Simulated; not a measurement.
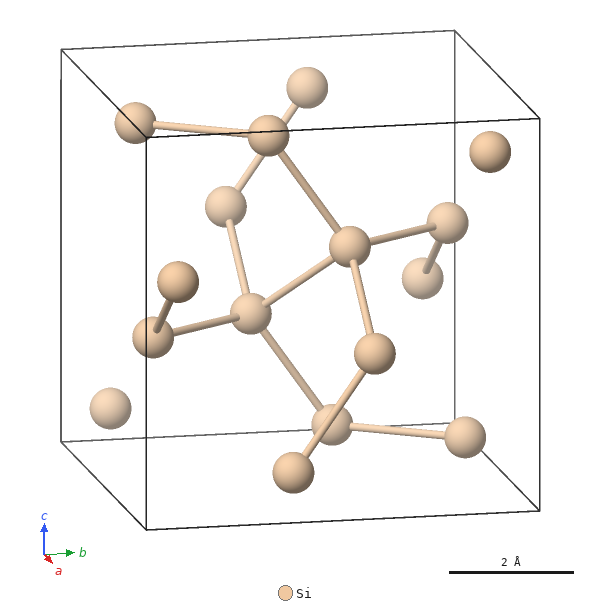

The crystal in a ball-and-stick representation, seen slightly off an axis. The conventional unit cell is outlined; an atom on or near a face, edge or corner is repeated at each equivalent position.

The composition is Si.

Q: Give the coordination environment of Si.

A: Each Si has four Si in a distorted tetrahedral arrangement at about 2.3 Å.

Q: What kind of network do the bonds form?

A: The bonds build a three-dimensional framework.

The structure comes from a structure as deposited in the Crystallography Open Database. The cell was then strained or its atoms displaced on purpose. The atoms were relaxed in a fixed cell with DFT, PBE, plane-wave PAW, scalar-relativistic, frozen cores.

At this level of theory the cell isn't at rest (compressed, at 7 GPa), so its distances can differ from those at equilibrium, the more so the softer the solid.

The run behind this (8 atoms in its input) took 2 min (wall time) on one thread of Intel Xeon at 2.5 GHz (Skylake/Cascade Lake), with a peak memory of 0.49 GiB. The host was shared with other jobs. The program was a development build.
